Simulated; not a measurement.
# How the atoms of CdGeAs₂ vibrate

CdGeAs₂, tetragonal, space group I4̄2d (No. 122); a = 5.943 Å and c = 11.215 Å. Drawn are two of the zone-centre modes. The arrows give direction and relative size of each atom's displacement. Modes computed with PBEsol by linear response (a plane-wave cutoff of 420 eV and 8 × 8 × 8 k-points).

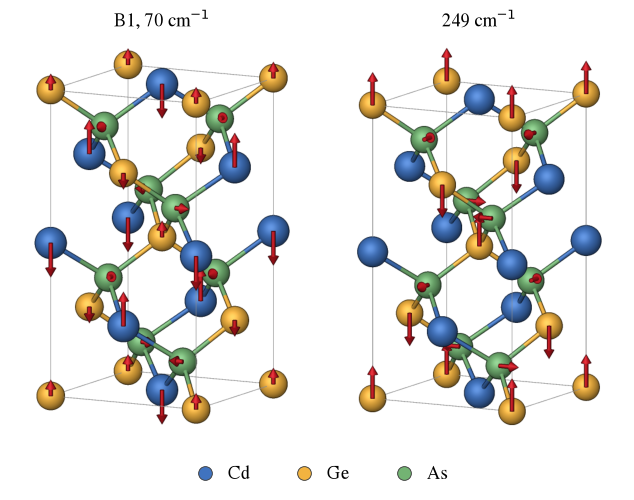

The B1 mode at 70 cm⁻¹: Cd has 70 % of the kinetic energy. The mode at 249 cm⁻¹: Ge has 52 % of the kinetic energy.

Cost of the run (DFPT phonons, PBEsol, CdGeAs2, 8 atoms, k-mesh 8×8×8, cutoff 420 eV): 15 s of wall time on 1 × NVIDIA GB200 (shared by up to 2 runs) with 16 threads of Arm Neoverse V2, shared host.
